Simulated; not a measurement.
# ε₂ of ZnS by PBE, PBEsol and r²SCAN

Wurtzite-2H (ZnS), space group P6₃mc (No. 186); a = 3.811 Å and c = 6.234 Å. The same cell was run with PBE, PBEsol and r²SCAN on 12 × 12 × 6 k-points with the bands interpolated in between, for independent particles. The plot shows ε₂ for a field across the optic axis.

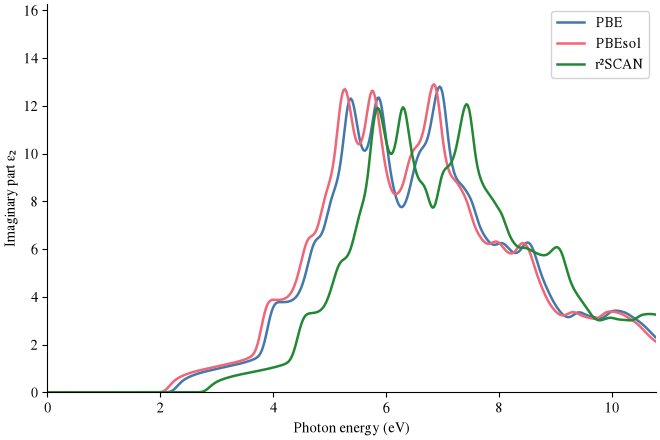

```
functional  smallest vertical gap (eV)  ε∞, field across the optic axis  one peak of ε₂ (eV)
       PBE                        2.25                             6.23                  7.0
    PBEsol                        2.11                             6.45                  6.8
    r²SCAN                        2.82                             5.59                  7.4
```

r²SCAN opens the widest vertical gap, 2.82 eV, 0.71 eV more than PBEsol, and has the lowest ε∞. Moved up by 0.60 eV, the curve of PBEsol stays within 12 % of the tallest peak from that of r²SCAN. Excitons are missing, so measured absorption is stronger near its onset. Local fields are left out. All of these functionals as a rule give too small a gap.

Values given without a source come from calculations.

Measured cost of the runs behind these results (SCF, optical response and bands, ZnS, 4 atoms, k-mesh 7×7×4, dense mesh 12×12×6), all on 4 threads of Arm Neoverse V1, shared host:

| level | cutoff | wall time |
| --- | --- | --- |
| PBEsol | 420 eV | 53 s |
| r2SCAN | 500 eV | 80 s |
| PBE | 420 eV | 52 s |
